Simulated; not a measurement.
# KF: how the Seebeck coefficient falls with doping

KF in the cubic space group Pm3̄m; a = 3.083 Å. The bands were computed in the unnamed code with LDA on 22 × 22 × 22 k-points. The Boltzmann equation is solved for rigid bands with a constant relaxation time τ.

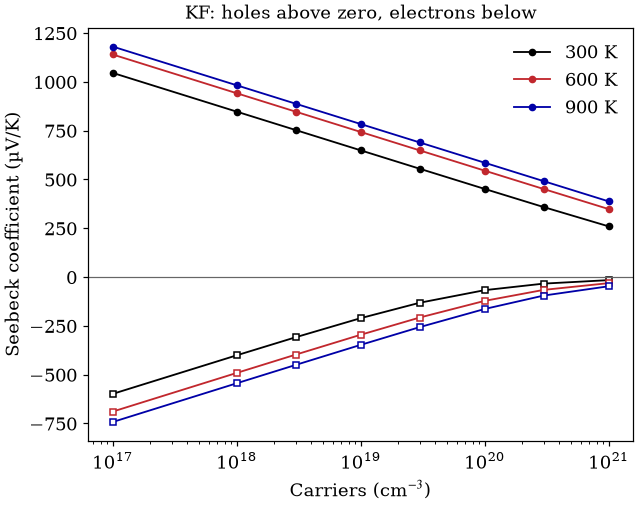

At 300 K and 10²⁰ carriers per cm³, S is 452 µV/K for holes and −67 µV/K for electrons. The density-of-states masses at 300 K, all valleys counted, are 15 m_e for holes and 0.49 m_e for electrons; the heavier side has the larger |S|. From 10²⁰ to 10²¹ cm⁻³ |S| of electrons falls by only 51 µV/K; at the heavier doping the Fermi level lies 0.67 eV inside the band. At every doping shown |S| is larger at 900 K than at 300 K. A crystal with so wide a gap can hardly be doped like this; the curves show what its bands alone would give. KF normally takes another structure (Fm3̄m).

Wall times in the study that this comes from, which may hold more runs than are used here (unnamed code, LDA, KF, 2 atoms, k-mesh 6×6×6, cutoff 420 eV), all on 4 threads of Arm Neoverse V2, shared host:

| run | dense mesh | runs | wall time |
| --- | --- | --- | --- |
| SCF | – | 2 | 0.27 to 0.32 s each |
| SCF, dense-mesh levels and bands, from a saved state | 22×22×22 | 1 | 1.4 s |
| SCF and states at listed k-points, from a saved state | – | 1 | 0.77 s |
